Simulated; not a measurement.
# Band structure of MoS₂

A single layer of MoS₂ with a hexagonal cell, 3.1 Å from its lowest to its highest nuclei; a = 3.117 Å in the plane. These bands were computed with PBEsol (a plane-wave cutoff of 420 eV and 9 × 9 × 1 k-points). Dots are the computed points. Zero is the top of the valence band.

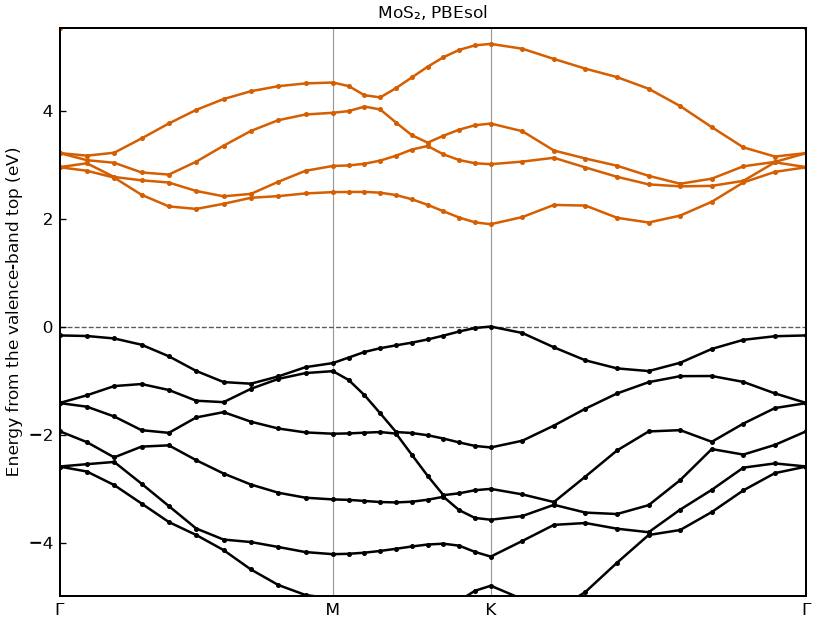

Both band edges lie at K on this path. The gap is 1.90 eV and direct on this path, to within 0.01 eV. Gaps from PBEsol tend to fall short of measured ones, often by a third or more. The run leaves out spin–orbit coupling, which splits some of these bands by up to a few tenths of an eV.

Cost of the run (SCF and bands, PBEsol, MoS2, 3 atoms, k-mesh 9×9×1, cutoff 420 eV): 4.5 s of wall time on 4 threads of Arm Neoverse V1, shared host.
